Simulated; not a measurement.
# KBr: from a guess to a relaxed structure

Aim: relax a trial structure of KBr and see where it ends.

Computed with an electronic-structure code (DFT PBE, scalar-relativistic, plane waves, PAW, unless a step's input says otherwise).

**1. Starting point**

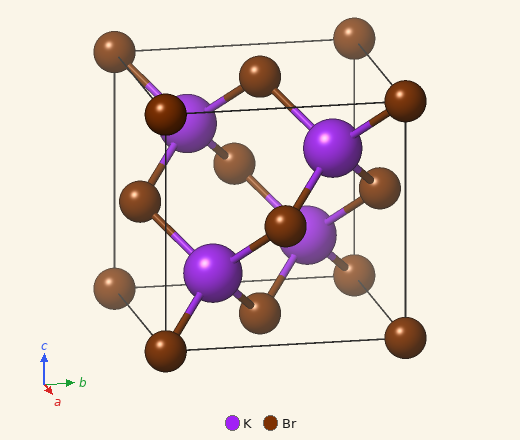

Start, viewed slightly off an axis; potassium purple, bromine brown. Atoms on the faces are drawn again on the opposite ones. The cell drawn here is the conventional one.

Coordinates:

```xyz
2
Lattice="0.0000 3.0940 3.0940 3.0940 0.0000 3.0940 3.0940 3.0940 0.0000" Properties=species:S:1:pos:R:3 pbc="T T T"
K     1.5470    1.5470    1.5470
Br    0.0000    0.0000    0.0000
```

Recipe of the guess: species swapped into a database cell of BeO (F-43m, No. 216), with Br on the Be sites and K on the O sites. Its size is a rough estimate.

**2. The guess as it stands, on a coarse mesh**

The input, input.yaml:

```yaml
crystal:
  lattice:
    - [0.0, 3.093955, 3.093955]
    - [3.093955, 0.0, 3.093955]
    - [3.093955, 3.093955, 0.0]
  atoms:
    - { symbol: K, position: [0.25, 0.25, 0.25] }
    - { symbol: Br, position: [0.0, 0.0, 0.0] }
basis:
  ecutwfc: 420
kpoints:
  mp_grid: { grid: [6, 6, 6] }
hamiltonian:
  xc: pbe
scf:
  occupations: { method: gaussian, width: 0.1 }
  lower_state_search: "off"
output:
  forces: true
  stress: true
  eigenvalues: true
```

Run with:

```sh
$ dft run input.yaml --threads 1 --pin off --max-ram 2560MiB --backend cpu --events-out ev --progress --plain --runs-dir out
```

Output, shortened:

```text
[...]
SCF converged after 6 iterations
Free energy (F): -4322.839244 eV
[...]
E sigma→0 (E₀):  -4322.839244 eV
Fermi energy:    4.861539 eV
[...]
--- Forces (eV/Å), atoms counted from 1 ---
  atom   1  K     -0.00000000     0.00000000     0.00000000
  atom   2  Br     0.00000000    -0.00000000     0.00000000
[...]
--- Stress (GPa, compression-positive) ---
       17.997292       0.000000      -0.000000
        0.000000      17.997292       0.000000
       -0.000000       0.000000      17.997292
  P = ⅓ Tr σ = 17.9973 GPa (179.973 kbar)
--- Band table (eV; the first three rows and the last of 16) ---
  k-point 0: bands = ["-24.6080", "-10.1144", "-8.2192", "-8.2192", "-8.2192", "1.9075", "1.9075", "1.9075", "7.3938", "11.3127", "11.3127", "13.2265"]
[...]
```

Wall time 1.4 s (1 thread of Arm Neoverse V1, shared host); peak memory 0.28 GiB.

From the probe: pressure 18.0 GPa, largest force 0.00 eV/Å, gap on this mesh 5.07 eV. A guess like this is first relaxed loosely on the coarse mesh.

**3. Rough relaxation on the coarse mesh**

input.yaml, as its differences from that of step 2:

```diff
@@ -21 +21,6 @@
   eigenvalues: true
+relax:
+  adjacent_minimum: "off"
+  f_tol: 0.04
+  max_steps: 70
+  cell: { stress_tol: 0.4 }
```

Run with:

```sh
$ dft run input.yaml --threads 1 --pin off --max-ram 2560MiB --backend cpu --events-out ev --progress --plain --runs-dir out
```

Output:

```text
Warning: RAYON_NUM_THREADS=1 ignored (pool sized by the plan → 1); use --threads N
Engine: dft, aarch64-unknown-linux-gnu
Pseudopotentials: kind: paw
Pseudopotential: K, paw, valence charge 9, recommended cutoff 420 eV (normal), K.paw
Pseudopotential: Br, paw, valence charge 7, recommended cutoff 420 eV (normal), Br.paw
Functional definition: PBE
  parameter kappa = 0.804
  parameter beta = 0.06672455060314922
  exchange = pbe_x(kappa = kappa, mu = beta*pi^2/3)
  correlation = pbe_c(beta = beta)
Crystal: 2 atoms, lattice volume = 59.234 Å³
Basis set: ecut = 420 eV, 1139 PW (Γ), exchange–correlation on 60×60×60 points (8 copies of the dense FFT grid, shifted against one another)
Bands: 12, of which v1, the nominal top of the filled ones, is band 8 counted from 1 (7 counted from 0)
Symmetry: 24 space group operations
Space group: F-43m (ITA 216), of the structure as read, at distance tolerance 3.9e-5 Å
k-points: 16 of 216 (time reversal used)
Non-local potential: K, projectors of the file, l = 0: 3, l = 1: 2, l = 2: 2
Non-local potential: Br, projectors of the file, l = 0: 2, l = 1: 2, l = 2: 2
PAW form: soft (Blöchl's): semilocal exchange-correlation on the pseudo side does not see the compensation charge
PAW one-centre angular grid: K, 110 points (default); XC on 64 Gauss nodes
PAW one-centre angular grid: Br, 110 points (default); XC on 64 Gauss nodes
Initial density: superposition of atomic densities (neutral atoms: chi_scale 0, normalization atom), corrected by the library's trained network
Initial wavefunctions: pseudopotential atomic-orbital guess
Functional: x = pbe(κ = 0.804, μ = 0.2195149727645171), c = pbe(β = 0.06672455060314922)
SCF iter   1: F=—  HF=-4322.839379 eV  |F-HF|=—  |Δ(HF+E_count)|=         —  Δρ=5.85e-4  dr2=2.13e-4  ethr=1.77e-3  ⟨swp⟩=6.3  Hψ=1403  notcnv=0
preconditioner: auto → none  [insulator: Δε(μ)=5.067 eV  Ē_g=15.013 eV  σ=0.100 eV  W_gap=1.00  n_scr=14 (ndim 8)  ℏωp=18.1 eV  f_vac=0.124  D(μ)=0.00/eV (n_scr^D=0)  ε∞_Penn≈2.4]
SCF iter   2: F=—  HF=-4322.839204 eV  |F-HF|=—  |Δ(HF+E_count)|=   1.76e-4  Δρ=2.28e-4  dr2=1.51e-5  ethr=1.33e-6  ⟨swp⟩=2.2  Hψ=463  notcnv=0
SCF iter   3: F=—  HF=-4322.839236 eV  |F-HF|=—  |Δ(HF+E_count)|=   3.26e-5  Δρ=8.65e-5  dr2=2.66e-6  ethr=9.45e-8  ⟨swp⟩=2.8  Hψ=332  notcnv=0
iter 4 did not close the SCF: its close was put off for the readings that it lacked (scf_convergence_deferred on its scf_iter line)
SCF iter   4: F=-4322.839244 eV  HF=-4322.839243 eV  |F-HF|=1.02e-7  |Δ(HF+E_count)|=   7.27e-6  Δρ=9.85e-6  dr2=3.70e-8  ethr=1.66e-8  ⟨swp⟩=2.1  Hψ=306  notcnv=0
iter 5 did not close the SCF: its close was put off for the readings that it lacked (scf_convergence_deferred on its scf_iter line)
SCF iter   5: F=-4322.839244 eV  HF=-4322.839244 eV  |F-HF|=6.43e-9  |Δ(HF+E_count)|=   1.15e-7  Δρ=2.27e-6  dr2=1.56e-9  ethr=2.31e-10  ⟨swp⟩=2.4  Hψ=304  notcnv=0
SCF iter   6: F=-4322.839244 eV  HF=-4322.839244 eV  |F-HF|=2.34e-10  |Δ(HF+E_count)|=   7.32e-9  Δρ=4.81e-7  dr2=1.17e-10  ethr=9.76e-12  ⟨swp⟩=2.4  Hψ=818  notcnv=0
SCF 1 converged in 6 iterations: F = -4322.839244 eV  dr2 = 1.17e-10
relax step   1: F+E_penalty+E_count = -4322.83924360 eV  Δ(F+E_penalty+E_count) = +0.000e0 eV  max|allowed force component| = 8.319e-17 eV/Å  Δτ_max = 0.0000 Å  P = +17.997 GPa  Ω = 59.234 Å³  (6 SCF iters, dr2 threshold 1.00e-7 eV, accepted)
Crystal: 2 atoms, lattice volume = 68.326 Å³
Basis set: ecut = 420 eV, 1363 PW (Γ), exchange–correlation on 60×60×60 points (8 copies of the dense FFT grid, shifted against one another)
Initial density: handed on by an earlier stage of this run
Initial wavefunctions: those handed on with the density
iter 1 solved again at ethr=9.54e-5 eV; its pass at ethr=3.10e-3 eV (dr2=1.53e-2 eV) is discarded
SCF iter   1: F=—  HF=-4323.606707 eV  |F-HF|=—  |Δ(HF+E_count)|=         —  Δρ=3.67e-3  dr2=1.51e-2  ethr=9.54e-5  ⟨swp⟩=2.0  Hψ=1512  notcnv=0
preconditioner: auto → none  [insulator: Δε(μ)=4.891 eV  Ē_g=14.725 eV  σ=0.100 eV  W_gap=1.00  n_scr=14 (ndim 8)  ℏωp=16.8 eV  f_vac=0.197  D(μ)=0.00/eV (n_scr^D=0)  ε∞_Penn≈2.3]
SCF iter   2: F=—  HF=-4323.600668 eV  |F-HF|=—  |Δ(HF+E_count)|=   6.04e-3  Δρ=1.41e-3  dr2=1.41e-3  ethr=9.44e-5  ⟨swp⟩=2.0  Hψ=352  notcnv=0
SCF iter   3: F=—  HF=-4323.600623 eV  |F-HF|=—  |Δ(HF+E_count)|=   4.51e-5  Δρ=4.43e-4  dr2=1.01e-4  ethr=8.79e-6  ⟨swp⟩=2.0  Hψ=304  notcnv=0
SCF iter   4: F=—  HF=-4323.600757 eV  |F-HF|=—  |Δ(HF+E_count)|=   1.34e-4  Δρ=4.35e-5  dr2=1.51e-6  ethr=6.34e-7  ⟨swp⟩=2.7  Hψ=317  notcnv=0
SCF iter   5: F=—  HF=-4323.600759 eV  |F-HF|=—  |Δ(HF+E_count)|=   1.76e-6  Δρ=1.93e-5  dr2=2.75e-7  ethr=1.25e-9  ⟨swp⟩=7.2  Hψ=1169  notcnv=0
SCF iter   6: F=-4323.600759 eV  HF=-4323.600759 eV  |F-HF|=4.86e-9  |Δ(HF+E_count)|=   5.98e-8  Δρ=2.61e-6  dr2=4.66e-9  ethr=1.25e-9  ⟨swp⟩=5.8  Hψ=917  notcnv=0
SCF 2 converged in 6 iterations: F = -4323.600759 eV  dr2 = 4.66e-9
relax step   2: F+E_penalty+E_count = -4323.60075905 eV  Δ(F+E_penalty+E_count) = -7.615e-1 eV  max|allowed force component| = 8.153e-17 eV/Å  Δτ_max = 0.0000 Å  P = +9.688 GPa  Ω = 68.326 Å³  energy of the carried Pulay correction = -4.017e-4 eV  (6 SCF iters, dr2 threshold 2.00e-7 eV, accepted)
Crystal: 2 atoms, lattice volume = 78.304 Å³
Basis set: ecut = 420 eV, 1471 PW (Γ), exchange–correlation on 60×60×60 points (8 copies of the dense FFT grid, shifted against one another)
iter 1 solved again at ethr=8.61e-5 eV; its pass at ethr=3.10e-3 eV (dr2=1.38e-2 eV) is discarded
SCF iter   1: F=—  HF=-4324.038348 eV  |F-HF|=—  |Δ(HF+E_count)|=         —  Δρ=2.94e-3  dr2=1.39e-2  ethr=8.61e-5  ⟨swp⟩=2.0  Hψ=1507  notcnv=0
preconditioner: auto → none  [insulator: Δε(μ)=4.714 eV  Ē_g=14.510 eV  σ=0.100 eV  W_gap=1.00  n_scr=14 (ndim 8)  ℏωp=15.7 eV  f_vac=0.244  D(μ)=0.00/eV (n_scr^D=0)  ε∞_Penn≈2.2]
SCF iter   2: F=—  HF=-4324.032985 eV  |F-HF|=—  |Δ(HF+E_count)|=   5.36e-3  Δρ=1.21e-3  dr2=1.47e-3  ethr=8.61e-5  ⟨swp⟩=2.0  Hψ=352  notcnv=0
SCF iter   3: F=—  HF=-4324.032571 eV  |F-HF|=—  |Δ(HF+E_count)|=   4.14e-4  Δρ=3.70e-4  dr2=9.91e-5  ethr=9.18e-6  ⟨swp⟩=2.7  Hψ=304  notcnv=0
SCF iter   4: F=—  HF=-4324.032697 eV  |F-HF|=—  |Δ(HF+E_count)|=   1.26e-4  Δρ=7.71e-5  dr2=7.45e-6  ethr=6.20e-7  ⟨swp⟩=2.2  Hψ=259  notcnv=0
SCF iter   5: F=—  HF=-4324.032698 eV  |F-HF|=—  |Δ(HF+E_count)|=   3.38e-7  Δρ=2.44e-5  dr2=2.58e-7  ethr=4.66e-8  ⟨swp⟩=2.0  Hψ=266  notcnv=0
SCF iter   6: F=-4324.032698 eV  HF=-4324.032698 eV  |F-HF|=2.69e-10  |Δ(HF+E_count)|=   5.62e-7  Δρ=1.89e-6  dr2=3.68e-9  ethr=1.25e-9  ⟨swp⟩=6.9  Hψ=1068  notcnv=0
SCF 3 converged in 6 iterations: F = -4324.032698 eV  dr2 = 3.68e-9
relax step   3: F+E_penalty+E_count = -4324.03269828 eV  Δ(F+E_penalty+E_count) = -4.319e-1 eV  max|allowed force component| = 5.609e-17 eV/Å  Δτ_max = 0.0000 Å  P = +4.687 GPa  Ω = 78.304 Å³  energy of the carried Pulay correction = -7.819e-4 eV  (6 SCF iters, dr2 threshold 2.00e-7 eV, accepted)
Crystal: 2 atoms, lattice volume = 89.501 Å³
Basis set: ecut = 420 eV, 1807 PW (Γ), exchange–correlation on 60×60×60 points (8 copies of the dense FFT grid, shifted against one another)
iter 1 solved again at ethr=9.16e-5 eV; its pass at ethr=3.10e-3 eV (dr2=1.47e-2 eV) is discarded
SCF iter   1: F=—  HF=-4324.245353 eV  |F-HF|=—  |Δ(HF+E_count)|=         —  Δρ=2.61e-3  dr2=1.48e-2  ethr=9.16e-5  ⟨swp⟩=1.3  Hψ=1487  notcnv=0
preconditioner: auto → none  [insulator: Δε(μ)=4.527 eV  Ē_g=14.306 eV  σ=0.100 eV  W_gap=1.00  n_scr=14 (ndim 8)  ℏωp=14.7 eV  f_vac=0.280  D(μ)=0.00/eV (n_scr^D=0)  ε∞_Penn≈2.1]
SCF iter   2: F=—  HF=-4324.240353 eV  |F-HF|=—  |Δ(HF+E_count)|=   5.00e-3  Δρ=1.15e-3  dr2=1.71e-3  ethr=9.16e-5  ⟨swp⟩=2.0  Hψ=352  notcnv=0
SCF iter   3: F=—  HF=-4324.239524 eV  |F-HF|=—  |Δ(HF+E_count)|=   8.29e-4  Δρ=3.66e-4  dr2=1.37e-4  ethr=1.07e-5  ⟨swp⟩=2.2  Hψ=275  notcnv=0
SCF iter   4: F=—  HF=-4324.239599 eV  |F-HF|=—  |Δ(HF+E_count)|=   7.49e-5  Δρ=9.57e-5  dr2=1.18e-5  ethr=8.59e-7  ⟨swp⟩=2.1  Hψ=280  notcnv=0
SCF iter   5: F=—  HF=-4324.239599 eV  |F-HF|=—  |Δ(HF+E_count)|=   1.42e-7  Δρ=2.44e-5  dr2=2.98e-7  ethr=7.35e-8  ⟨swp⟩=2.0  Hψ=296  notcnv=0
SCF iter   6: F=-4324.239599 eV  HF=-4324.239599 eV  |F-HF|=2.91e-9  |Δ(HF+E_count)|=   4.80e-7  Δρ=2.47e-6  dr2=6.92e-9  ethr=1.25e-9  ⟨swp⟩=6.8  Hψ=1021  notcnv=0
SCF 4 converged in 6 iterations: F = -4324.239599 eV  dr2 = 6.92e-9
relax step   4: F+E_penalty+E_count = -4324.23959947 eV  Δ(F+E_penalty+E_count) = -2.069e-1 eV  max|allowed force component| = 2.429e-17 eV/Å  Δτ_max = 0.0000 Å  P = +1.533 GPa  Ω = 89.501 Å³  energy of the carried Pulay correction = -1.149e-3 eV  (6 SCF iters, dr2 threshold 2.00e-7 eV, accepted)
Crystal: 2 atoms, lattice volume = 99.796 Å³
Basis set: ecut = 420 eV, 1917 PW (Γ), exchange–correlation on 60×60×60 points (8 copies of the dense FFT grid, shifted against one another)
iter 1 solved again at ethr=6.91e-5 eV; its pass at ethr=3.10e-3 eV (dr2=1.11e-2 eV) is discarded
SCF iter   1: F=—  HF=-4324.280488 eV  |F-HF|=—  |Δ(HF+E_count)|=         —  Δρ=2.09e-3  dr2=1.12e-2  ethr=6.91e-5  ⟨swp⟩=2.1  Hψ=1481  notcnv=0
preconditioner: auto → none  [insulator: Δε(μ)=4.340 eV  Ē_g=14.146 eV  σ=0.100 eV  W_gap=1.00  n_scr=14 (ndim 8)  ℏωp=13.9 eV  f_vac=0.318  D(μ)=0.00/eV (n_scr^D=0)  ε∞_Penn≈2.0]
SCF iter   2: F=—  HF=-4324.276185 eV  |F-HF|=—  |Δ(HF+E_count)|=   4.30e-3  Δρ=9.30e-4  dr2=1.29e-3  ethr=6.91e-5  ⟨swp⟩=2.0  Hψ=352  notcnv=0
SCF iter   3: F=—  HF=-4324.275519 eV  |F-HF|=—  |Δ(HF+E_count)|=   6.66e-4  Δρ=3.21e-4  dr2=1.24e-4  ethr=8.09e-6  ⟨swp⟩=2.5  Hψ=292  notcnv=0
SCF iter   4: F=—  HF=-4324.275581 eV  |F-HF|=—  |Δ(HF+E_count)|=   6.26e-5  Δρ=7.39e-5  dr2=7.56e-6  ethr=7.73e-7  ⟨swp⟩=2.1  Hψ=250  notcnv=0
SCF iter   5: F=-4324.275582 eV  HF=-4324.275581 eV  |F-HF|=2.35e-7  |Δ(HF+E_count)|=   2.73e-7  Δρ=1.89e-5  dr2=1.96e-7  ethr=1.25e-9  ⟨swp⟩=5.1  Hψ=1147  notcnv=0
SCF 5 converged in 5 iterations: F = -4324.275582 eV  dr2 = 1.96e-7
relax step   5: F+E_penalty+E_count = -4324.27558161 eV  Δ(F+E_penalty+E_count) = -3.598e-2 eV  max|allowed force component| = 2.139e-17 eV/Å  Δτ_max = 0.0000 Å  P = -0.292 GPa  Ω = 99.796 Å³  energy of the carried Pulay correction = -1.443e-3 eV  (5 SCF iters, dr2 threshold 2.00e-7 eV, accepted)
Basis set: ecut = 420 eV, 1917 PW (Γ), exchange–correlation on 72×72×72 points (8 copies of the dense FFT grid, shifted against one another)
Initial wavefunctions: pseudopotential atomic-orbital guess (no wavefunctions were taken with the density)
iter 1 solved again at ethr=1.49e-6 eV; its pass at ethr=3.10e-3 eV (dr2=2.38e-4 eV) is discarded
SCF iter   1: F=—  HF=-4324.314332 eV  |F-HF|=—  |Δ(HF+E_count)|=         —  Δρ=9.41e-4  dr2=1.76e-4  ethr=1.49e-6  ⟨swp⟩=2.9  Hψ=1869  notcnv=0
preconditioner: auto → none  [insulator: Δε(μ)=4.292 eV  Ē_g=14.192 eV  σ=0.100 eV  W_gap=1.00  n_scr=14 (ndim 8)  ℏωp=13.9 eV  f_vac=0.295  D(μ)=0.00/eV (n_scr^D=0)  ε∞_Penn≈2.0]
SCF iter   2: F=—  HF=-4324.314427 eV  |F-HF|=—  |Δ(HF+E_count)|=   9.51e-5  Δρ=4.33e-4  dr2=2.88e-5  ethr=1.10e-6  ⟨swp⟩=2.0  Hψ=271  notcnv=0
SCF iter   3: F=—  HF=-4324.314460 eV  |F-HF|=—  |Δ(HF+E_count)|=   3.28e-5  Δρ=8.71e-5  dr2=1.06e-6  ethr=1.80e-7  ⟨swp⟩=2.0  Hψ=320  notcnv=0
SCF iter   4: F=—  HF=-4324.314464 eV  |F-HF|=—  |Δ(HF+E_count)|=   3.68e-6  Δρ=4.59e-6  dr2=6.32e-9  ethr=6.60e-9  ⟨swp⟩=2.0  Hψ=320  notcnv=0
SCF iter   5: F=-4324.314464 eV  HF=-4324.314464 eV  |F-HF|=9.28e-11  |Δ(HF+E_count)|=   1.44e-8  Δρ=3.32e-7  dr2=1.73e-10  ethr=8.00e-12  ⟨swp⟩=6.2  Hψ=906  notcnv=0
SCF 6 converged in 5 iterations: F = -4324.314464 eV  dr2 = 1.73e-10
relax step   6: F+E_penalty+E_count = -4324.31446380 eV  Δ(F+E_penalty+E_count) = -3.888e-2 eV  max|allowed force component| = 1.793e-17 eV/Å  Δτ_max = 0.0000 Å  P = +0.315 GPa  Ω = 99.796 Å³  stress off target by 3.15e-1 GPa  SCF on the basis re-selected at this cell (its energy is not comparable with the rows above)  (5 SCF iters)
basis re-selected at this cell: Δ(F+E_penalty+E_count) = -3.888e-2 eV, ΔP = +0.608 GPa vs the last step (what re-selecting the basis moved, of the pressure what is left beyond the Pulay correction that the steps carried, after the strain that the cell walked since its last selection, with what the two solves' SCF thresholds leave and, on support functions, any second-order correction that the steps lacked; it is no measure of the basis error at this ecutwfc). The dense FFT grid was sized anew with the basis: this SCF ran on 36×36×36 points, the steps before it on 30×30×30, so part of this shift can come from that change (see relax.cell in the input reference). This SCF's stress stands 3.15e-1 GPa from its target on what of the cell is left free (relax.cell.stress_tol is 4.00e-1 GPa) and its largest allowed force component is 1.79e-17 eV/Å (relax.f_tol is 4.00e-2 eV/Å): within both
SCF converged after 5 iterations
Free energy (F): -4324.314464 eV
Harris-Foulkes:  -4324.314464 eV  (|F-HF|=9.28e-11)
Internal energy: -4324.314464 eV  (E = F + TS)
E sigma→0 (E₀):  -4324.314464 eV
Fermi energy:    1.054062 eV
--- Per-component energies (eV) ---
  E_band       = -165.185230
  E_kinetic    = 388.117424
  E_local      = -1043.296182  (includes V_loc(G=0)·N_el)
  E_nonlocal   = 82.852566
  E_hartree    = 358.408225
  E_xc         = -400.388251
  E_vxc        = -269.308361  (∫ρ·V_xc dr)
  E_paw        = -3028.385391  (= ΣΔE_a)
  E_vpaw       = -40.367032  (= ΣTr[D̂ρ^β])
  E_aug_tail   = -0.000003  (compensation charges beyond the density's cutoff)
  E_ewald      = -681.622852
  E_smearing   = -0.000000  (= −TS)
  E_closure    = 0.000000  (closes the sum)
  Σ components = -4324.314464   (vs F -4324.314464, Δ=0.00e0)
--- Forces (eV/Å), atoms counted from 1 ---
  atom   1  K     -0.00000000     0.00000000    -0.00000000
  atom   2  Br     0.00000000    -0.00000000     0.00000000
  max |Σ_I F_I| component: 1.27e-17 eV/Å
--- Stress (GPa, compression-positive) ---
        0.315134      -0.000000      -0.000000
       -0.000000       0.315134       0.000000
       -0.000000      -0.000000       0.315134
  P = ⅓ Tr σ = 0.3151 GPa (3.151 kbar)
--- Band table (eV; the first three rows and the last of 16) ---
  k-point 0: bands = ["-28.8626", "-12.9724", "-12.3615", "-12.3615", "-12.3615", "-1.1127", "-1.1127", "-1.1127", "3.1959", "7.5241", "7.5241", "8.5148"]
  k-point 1: bands = ["-28.8622", "-13.0328", "-12.3631", "-12.3631", "-12.2948", "-1.2294", "-1.1085", "-1.1085", "3.6275", "7.2760", "7.2760", "8.1568"]
  k-point 2: bands = ["-28.8615", "-13.1279", "-12.3664", "-12.3664", "-12.1874", "-1.4158", "-1.1010", "-1.1010", "4.5944", "6.8659", "7.1153", "7.1153"]
  k-point 15: bands = ["-28.8606", "-13.2120", "-12.3821", "-12.3775", "-12.0701", "-1.4368", "-1.2196", "-1.1188", "5.1670", "6.1032", "7.7875", "7.8632"]
--- Relaxed structure (5 steps of the walk, 5 accepted, 1 SCFs on fresh bases) ---
  F+E_penalty+E_count = -4324.31446380 eV   max|allowed force component| = 1.793e-17 eV/Å   (the final SCF, on the basis selected at the relaxed cell)
  cell:  # Å, volume = 99.7961 Å³
    - [-6.426118994682127e-34, 3.6815253749047394, 3.6815253749047394]
    - [3.6815253749047394, -6.894336713022969e-33, 3.6815253749047394]
    - [3.6815253749047394, 3.6815253749047394, 2.634009549060819e-33]
  atoms:
    - { symbol: K, position: [0.25, 0.25, 0.25] }
    - { symbol: Br, position: [-9.337223445657267e-35, 5.965448312503254e-35, 3.138344547012582e-34] }
```

It took 10 s on 1 thread of Arm Neoverse V1, shared host; peak memory 0.33 GiB.

The steps of the relaxation:

```
step  E - E(step 1) (eV/cell)  largest force component (eV/Å)  pressure (GPa)  volume (Å³)
   1                   0.0000                          0.0000           18.00        59.23
   2                  -0.7615                          0.0000            9.69        68.33
   3                  -1.1935                          0.0000            4.69        78.30
   4                  -1.4004                          0.0000            1.53        89.50
   5                  -1.4363                          0.0000           -0.29        99.80
   6                  -1.4752                          0.0000            0.32        99.80
```

Step 1 is the start. Step 6 repeats the geometry before it on a plane-wave basis chosen anew for that cell, so its energy need not be comparable with the rows above.

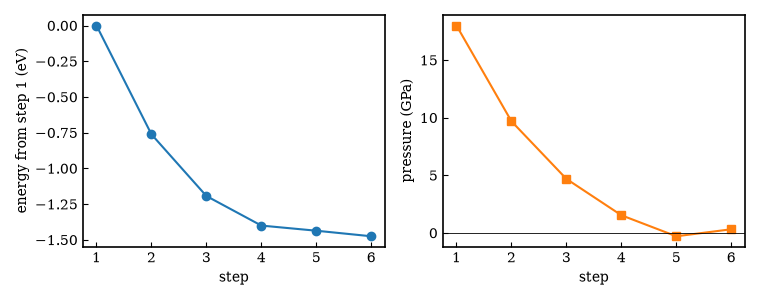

Energy and pressure along the relaxation.

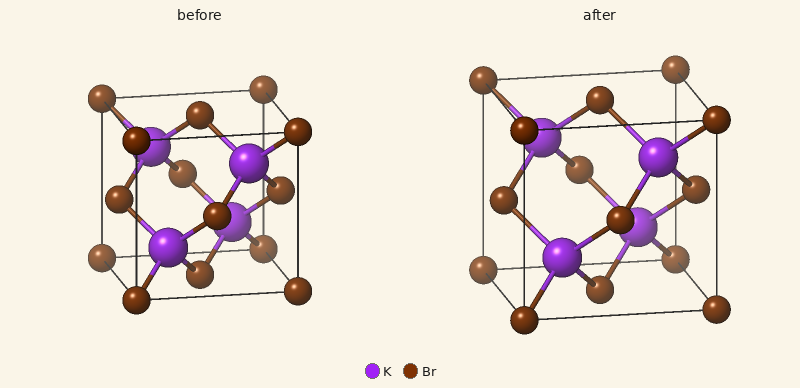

Before and after, at one scale.

Lengths and angles in the start's conventional setting:

|  | before | after | change |
| --- | --- | --- | --- |
| a (Å) | 6.188 | 7.363 | +19.0 % |
| b (Å) | 6.188 | 7.363 | +19.0 % |
| c (Å) | 6.188 | 7.363 | +19.0 % |
| volume (Å³/atom) | 29.62 | 49.90 | +68.5 % |
| shortest distance (Å) | 2.679 | 3.188 | +19.0 % |
| space group (0.01 Å) | F-43m | F-43m | same |

Forces and stress were held to the start's 24 operations: a distortion of lower symmetry was not tested.

[end of part 1 of 2]
